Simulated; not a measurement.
# Electron–phonon coupling of Lu on finer and finer meshes

Lu in the hexagonal space group P6₃/mmc, a = 3.505 Å and c = 5.463 Å. Computed with PBE. λ is the coupling constant of electrons and phonons, and the mesh of the coupling is the one on which the scattering of electrons was summed.

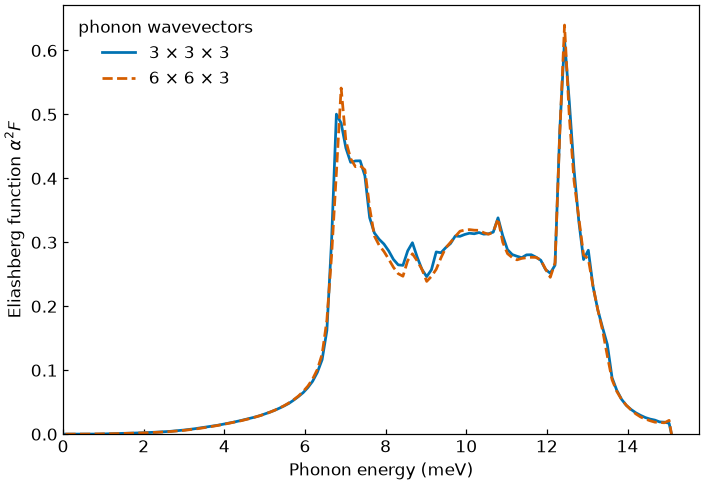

| phonon wavevectors | k-points | mesh of the coupling | λ | mean resistivity at 300 K (μΩ cm) |
| --- | --- | --- | --- | --- |
| 3 × 3 × 3 | 18 × 18 × 9 | 24 × 24 × 16 | 0.529 | 47.2 |
| 6 × 6 × 3 | 18 × 18 × 9 | 36 × 36 × 20 | 0.523 | 46.4 |

From the coarser to the finer set of meshes λ goes from 0.529 to 0.523, a change of 1.2 %. The table tells which of the meshes change from run to run. How far the last value still is from that of endlessly fine meshes can't be read off these runs.

Measured cost of the runs behind these results (DFPT phonons and electron-phonon coupling, PBE, Lu, 2 atoms, k-mesh 18×18×9, cutoff 420 eV), all on 1 × NVIDIA GB200 with 16 threads of Arm Neoverse V2, shared host:

| q-mesh | dense mesh | wall time |
| --- | --- | --- |
| 3×3×3 | 24×24×16 | 94 s |
| 6×6×3 | 36×36×20 | 5.3 min |
